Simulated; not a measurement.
# The band structure of ZnO

A slab with the composition ZnO, 9.3 Å thick, a = 3.241 Å and b = 5.193 Å in the plane. The plot shows bands computed with r²SCAN (a plane-wave cutoff of 500 eV and 10 × 6 × 1 k-points). Dots are the computed points. Zero is the top of the valence band.

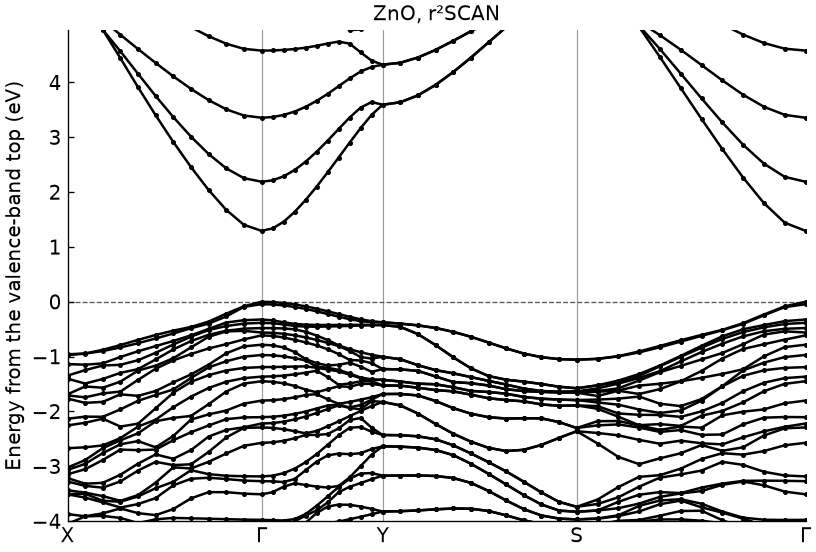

**Where on the path is the highest filled state?** At Γ.

**Where does the lowest empty state lie?** At Γ.

**Is the gap on this path direct, and how large is it?** Direct, 1.29 eV.

The run (SCF, fields at the nuclei and bands, r2SCAN, ZnO, 16 atoms, k-mesh 10×6×1, cutoff 500 eV) took 2.8 min on 4 threads of Arm Neoverse V1, shared host.
